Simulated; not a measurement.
# AlN (P6_3mc): Mg_i (void), q = 0, part 2 of 2

Wanted: the geometry of Mg_i (void) at charge 0 in AlN (P6_3mc), and the states that it brings. We take a cell of 72 host atoms with 1 Mg put in.

Plane-wave PAW DFT, r2SCAN; relaxation and single points of a defect supercell.

So far: Set-up; Relaxation, r2SCAN.

**2. Relaxation, r2SCAN (continued)**

Level of this step: plane-wave PAW DFT, r2SCAN; relaxation of all atoms of a defect supercell; PAW set soft_1.

Step by step:

| step | energy less that of the first step (eV) | largest force component (eV/Å) |
| --- | --- | --- |
| 1 | 0.0000 | 6.7216 |
| 2 | -4.1877 | 3.4220 |
| 3 | -6.1584 | 1.2999 |
| 4 | -6.2495 | 1.3711 |
| 5 | -6.7314 | 0.7862 |
| 6 | -6.8967 | 0.2716 |
| 7 | -6.9141 | 0.2378 |
| 8 | -6.9223 | 0.0656 |
| 9 | -6.9238 | 0.0293 |
| 10 | -6.9241 | 0.0162 |

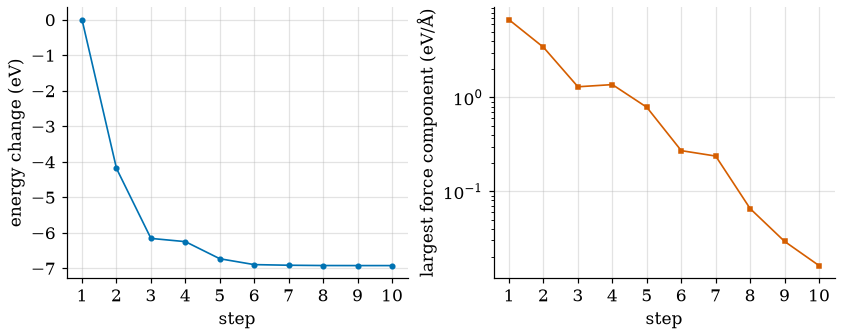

Energy and largest force along the relaxation.

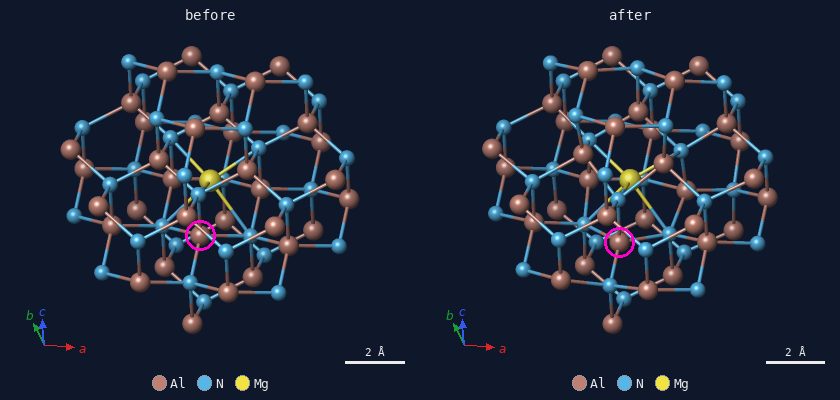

Before and after: the atoms that start within 5 Å of the centre. Al33, which moves most, is ringed if it is among them.

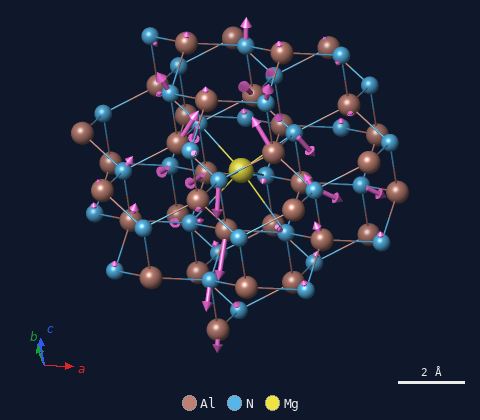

Displacements in the relaxation from the typed sites near the centre, exaggerated, the mean shift taken out; the longest in the cell stands for 0.29 Å.

The atoms that moved most (Å, from the sites as typed, ahead of the random displacement, the mean shift of all atoms taken out):

| atom | dx | dy | dz | length |
| --- | --- | --- | --- | --- |
| Al33 | -0.003 | -0.214 | -0.198 | 0.291 |
| Al41 | -0.182 | 0.110 | -0.195 | 0.288 |
| Al65 | 0.184 | 0.107 | -0.192 | 0.286 |
| Al34 | 0.120 | 0.068 | 0.183 | 0.229 |
| Al58 | -0.122 | 0.066 | 0.179 | 0.226 |
| Al66 | -0.003 | -0.136 | 0.178 | 0.224 |
| N35 | -0.004 | -0.102 | -0.197 | 0.222 |
| N43 | -0.083 | 0.056 | -0.193 | 0.217 |

The largest force component ends at 0.0162 eV/Å, within the tolerance of 0.02 eV/Å. The energy fell by 6.92 eV, counted from the randomly displaced start.

Neighbours of Mg73 at the end:

| atom | distance (Å) |
| --- | --- |
| N35 | 2.042 |
| N43 | 2.044 |
| N67 | 2.044 |
| Al41 | 2.302 |
| Al33 | 2.302 |
| Al65 | 2.304 |
| N36 | 2.315 |
| N68 | 2.322 |
| N60 | 2.324 |

**3. Single point**

Defect states can disperse in a cell of this size, so the energy is taken again at a 2×2×2 shifted mesh, on the relaxed structure. This run also reports how far each state near the gap is spread.

The sampling is now a 2×2×2 shifted mesh.

Input file q0.point/input.yaml:

```yaml
crystal:
  checkpoint: "../q0.relax.run"
  host: checkpoint
basis:
  ecutwfc: 500
  xc_grid: 2
hamiltonian:
  xc: r2scan
  pseudopotentials: { kind: paw, paw: { folder: soft_1 } }
kpoints:
  mp_grid: { grid: [2, 2, 2], shift: [0.5, 0.5, 0.5] }
scf:
  occupations: { method: fermi_dirac, width: 0.01 }
  max_iter: 80
output:
  forces: true
  eigenvalues: true
  charged_corrections:
    epsilon: [4.49, 4.49, 4.72]
    static_epsilon: [8.15, 8.15, 9.65]
    defect_position: [0.666667, 0.666667, 0.345]
  eigenstates: { localisation: true }
  populations: true
  band_densities: [{ bands: [v1, v1] }, { bands: [c1, c1] }]
  write_density: true
  write_potential: true
  volumetric_format: npy
  elf: true
checkpoint:
  read: "../q0.relax.run"
  write: "../q0.point.run"
  compress: false
  write_wavefunctions: false
  write_every: 100000
```

Command:

```
$ dft run input.yaml --threads 4 --pin off --max-ram 7536MiB --backend cpu --events-out ev --progress --plain --runs-dir out
```

Numbers of over 12 decimals in the logs are rounded to 6 here.

The log of the run:

```text
[...]
crystal.checkpoint: the structure is that of <dir>, a `relax` run, at its step 10: its result, under r2scan at a charge of 0 e; 73 atoms read, 0 with a starting moment; crystal.structure_sha256 for this input is
[...]
Crystal: 73 atoms, lattice volume = 748.907 Å³
Basis set: ecut = 500 eV, 18913 PW (Γ), exchange–correlation on 144×144×150 points (8 copies of the dense FFT grid, shifted against one another)
Bands: 222, of which v1, the nominal top of the filled ones, is band 149 counted from 1 (148 counted from 0)
Symmetry: 1 space group operations
[...]
k-points: 4 of 8 (time reversal used)
[...]
SCF iter   6: F=-35342.165064 eV  HF=-35342.165064 eV  |F-HF|=2.37e-8  |Δ(HF+E_count)|=   2.73e-7  Δρ=3.86e-6  dr2=8.36e-8  dr2_τ=1.19e-8  ethr=3.36e-11  ⟨swp⟩=14.5  Hψ=7002  notcnv=0
SCF 1 converged in 6 iterations: F = -35342.165064 eV  dr2 = 8.36e-8
[...]
SCF converged after 6 iterations
Free energy (F): -35342.165064 eV
[...]
Internal energy: -35342.165064 eV  (E = F + TS)
E sigma→0 (E₀):  -35342.165064 eV
Fermi energy:    12.021536 eV
[...]
--- Forces (eV/Å), atoms counted from 1 ---
  atom   1  Al     0.03737700    -0.01343989    -0.04125537
  atom   2  Al    -0.03874307     0.02515073    -0.02152563
  [... 30 atoms left out ...]
  atom  33  Al     0.04989893     0.00019958    -0.03367178
  [... 1 atom left out ...]
  atom  35  N      0.00475105     0.06250228     0.06198089
  atom  36  N     -0.03142777     0.00926285     0.01599255
  [... 4 atoms left out ...]
  atom  41  Al     0.02015579    -0.04001878    -0.02289268
  [... 1 atom left out ...]
  atom  43  N      0.02780978    -0.06138570     0.00121485
  [... 16 atoms left out ...]
  atom  60  N     -0.06215717     0.04666039     0.04325276
  [... 4 atoms left out ...]
  atom  65  Al     0.00574907    -0.04399988    -0.04321766
  [... 1 atom left out ...]
  atom  67  N     -0.03328779    -0.00991276     0.03742811
  atom  68  N     -0.03091424     0.02290661     0.02410323
  [... 4 atoms left out ...]
  atom  73  Mg     0.00877937     0.01053657    -0.04475073
  max |Σ_I F_I| component: 6.87e-2 eV/Å
--- Band table (eV) ---
[...]
[... further k-points left out ...]
--- Löwdin populations: 73 sites ---
  site symbol       q [e]
     0     Al      1.8556
     1     Al      1.8749
  [... 30 atoms left out ...]
    32     Al      1.9617
  [... 1 atom left out ...]
    34      N      6.1235
    35      N      6.0902
  [... 4 atoms left out ...]
    40     Al      1.9611
  [... 1 atom left out ...]
    42      N      6.1234
  [... 16 atoms left out ...]
    59      N      6.0892
  [... 4 atoms left out ...]
    64     Al      1.9615
  [... 1 atom left out ...]
    66      N      6.1224
    67      N      6.0898
  [... 4 atoms left out ...]
    72     Mg      8.2712
  spilling = 0.008814 (of n_electrons = 298.000000)
--- Band densities, each state counted as filled ---
  window                                       electrons  max residual (eV)  cut levels
  bands: [v1, v1]                               2.000000             2.4e-9           0
  bands: [c1, c1]                               2.000000             9.0e-5           0
```

It took 76 s on 4 threads of Arm Neoverse V2, shared host; peak memory 4 GiB; 4.8 min of CPU time.

Under r2SCAN at a 2×2×2 shifted mesh the largest force component on this structure is 0.06 eV/Å.

States next to the filling edge at the first k-point, on the run's own zero (eigenstates.tsv). The participation number counts the atoms that a state is spread over, of 73; bands count from 0.

| spin | band | energy (eV) | occupation | participation | largest share on | share |
| --- | --- | --- | --- | --- | --- | --- |
| both | 143 | 6.691 | 2.00 | 33.1 | N59 | 0.09 |
| both | 144 | 6.786 | 2.00 | 36.1 | N51 | 0.07 |
| both | 145 | 6.818 | 2.00 | 32.0 | N11 | 0.07 |
| both | 146 | 6.938 | 2.00 | 33.7 | N59 | 0.07 |
| both | 147 | 6.990 | 2.00 | 14.8 | N59 | 0.14 |
| both | 148 | 11.409 | 2.00 | 12.5 | Al34 | 0.14 |
| both | 149 | 12.855 | 0.00 | 57.7 | Al21 | 0.03 |
| both | 150 | 13.045 | 0.00 | 67.0 | Al45 | 0.02 |
| both | 151 | 13.131 | 0.00 | 64.4 | Al1 | 0.03 |
| both | 152 | 13.245 | 0.00 | 62.8 | Al57 | 0.03 |
| both | 153 | 13.334 | 0.00 | 65.0 | Al6 | 0.03 |

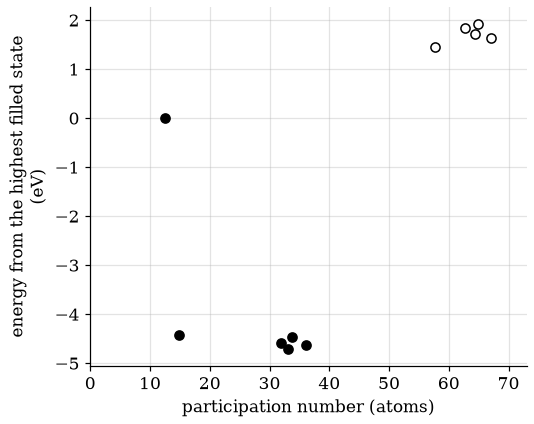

States next to the filling edge at the first k-point: energy against spread. Filled marks are occupied, open marks empty.

Under r2SCAN at the first k-point of a 2×2×2 shifted mesh, the highest filled state is spread over 13 of 73 atoms, and the lowest empty one, 1.45 eV above it, is spread over 58 of 73 atoms.

Löwdin populations of the atoms near the centre, and their excess over far atoms of the same element, which can also hold differences between inequivalent host sites (the log counts sites from 0):

| atom | distance from the centre (Å) | electrons | excess |
| --- | --- | --- | --- |
| Mg73 | 0.01 | 8.271 | - |
| N67 | 2.04 | 6.122 | 0.054 |
| N43 | 2.04 | 6.123 | 0.055 |
| N35 | 2.05 | 6.124 | 0.055 |
| Al41 | 2.30 | 1.961 | 0.099 |
| Al65 | 2.30 | 1.962 | 0.099 |
| Al33 | 2.31 | 1.962 | 0.099 |
| N68 | 2.32 | 6.090 | 0.021 |

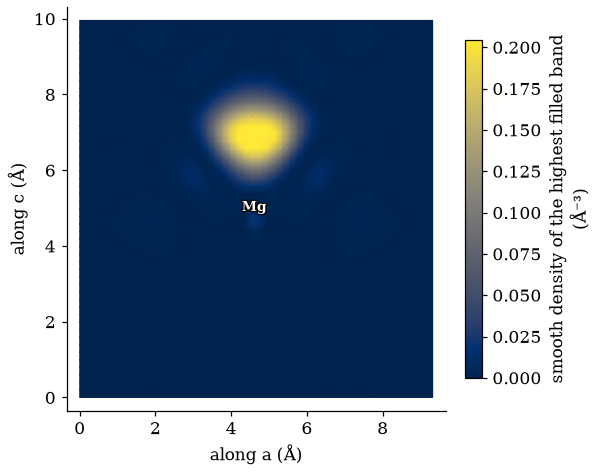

Smooth density of the highest filled band in the ac plane at fractional y = 0.667, through the centre, with atoms of Mg within 0.45 Å of it.

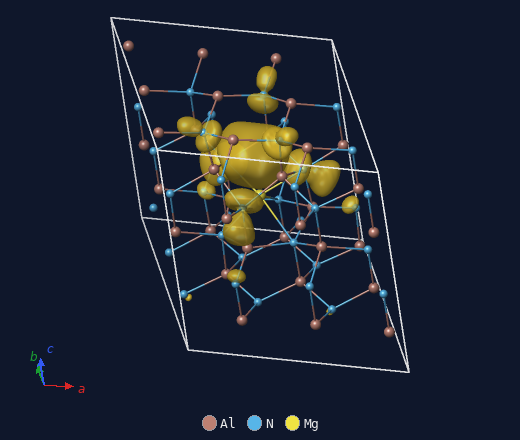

Surface of smooth density of the highest filled band = 0.017 Å⁻³, which holds about 70 % of the integral of its size. Bonds to atoms that aren't drawn are left out.

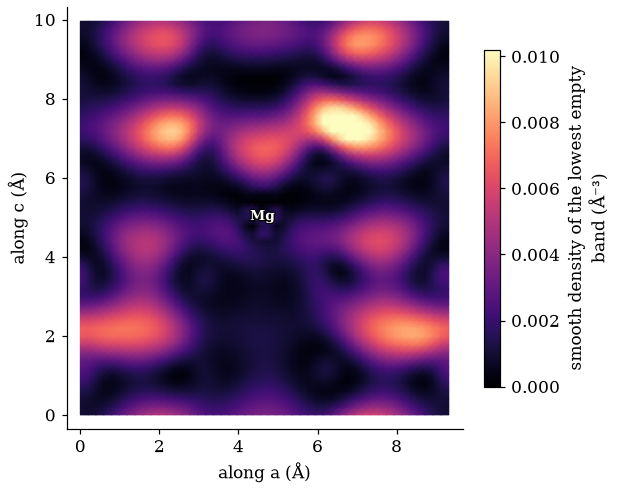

Smooth density of the lowest empty band in the ac plane at fractional y = 0.667, through the centre, with atoms of Mg within 0.45 Å of it.

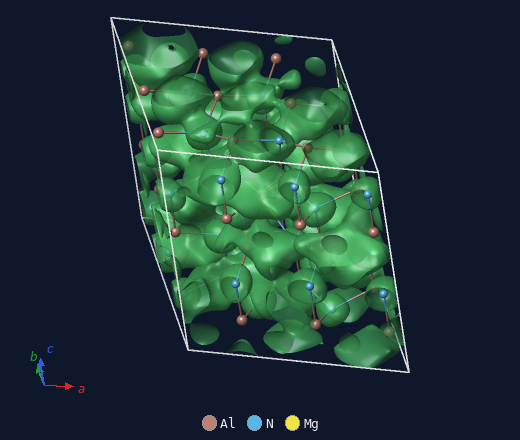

Surface of smooth density of the lowest empty band = 0.0025 Å⁻³, which holds about 70 % of the integral of its size. Bonds to atoms that aren't drawn are left out.

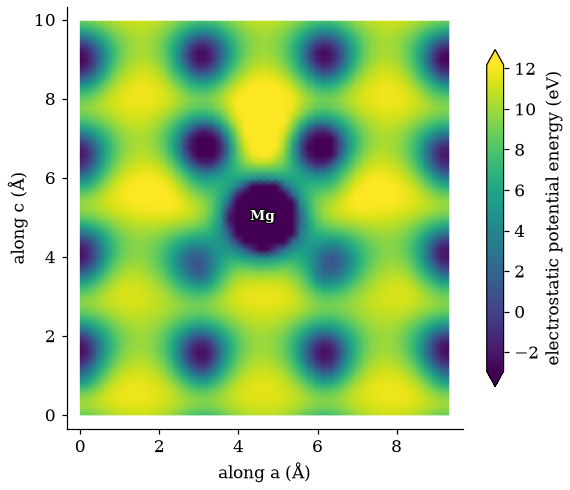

Electrostatic potential energy in the ac plane at fractional y = 0.667, through the centre, with atoms of Mg within 0.45 Å of it. With pseudopotentials it is smooth inside the atoms' cores, unlike the true potential.

From the caveats of place-levels on the r2SCAN run of this state at a 2×2×2 shifted mesh, each cut to its opening words:

- charge 0: its alignment with the host at atomic sites is doubtful: the mean over the far sites moves by -0.0621 eV from their farther parts to their nearer, more than [...]
- charge 0: its displacements don't fall off away from the defect: farther atoms stand 0.05 Å off the host's places

**4. Results**

* charge: 0
* total moment: none, the run has no spin polarisation
* energy gained in the first finished relaxation of this state as set up: 6.92 eV, from the start as set up
* largest displacement from the places given at the start: 0.29 Å
* neighbours of Mg73: N 2.04, N 2.04, N 2.04, Al 2.30, Al 2.30, Al 2.30, N 2.31, N 2.32, N 2.32 Å
* highest filled state at the first k-point: spread over 13 of 73 atoms
* lowest empty state at the first k-point: 1.45 eV above it, spread over 58 of 73 atoms

**Reading.** At charge 0 the cell relaxes by 6.92 eV from its start (a figure that depends in part on that start) in its first finished relaxation; after the last one (r2SCAN) atoms stand up to 0.29 Å from the places given at the start; at the first k-point the highest filled state is spread over 13 of 73 atoms and the lowest empty one lies 1.45 eV above it. place-levels (r2SCAN) holds charge 0 at 0 μB, and puts (+1/0) at 4.85 eV above the valence top, with a gap of 4.88 eV. The energy fell by 6.924 eV from the randomly displaced start; against the sites as typed, Al33 ends farthest off, by 0.29 Å, once the mean shift is taken out. What this leaves open: r2SCAN makes the gap too small and tends to spread out bound carriers.

[Logs are printed without paths, hosts, clocks, repeated set-up lines and the standing remarks that a program may print on its own settings, such as how far it seeks lower states.]

[Hosts, paths, dates, database ids (printed as entryN), source tags and the programs' standing remarks are cut or masked in the printed files.]

[A defect's name tells the site on which it was built; relaxed atoms can leave that site.]

[For some hosts the program warned that the k-mesh of the response run may be too coarse for force constants and the static dielectric constant; such warnings are not shown here.]
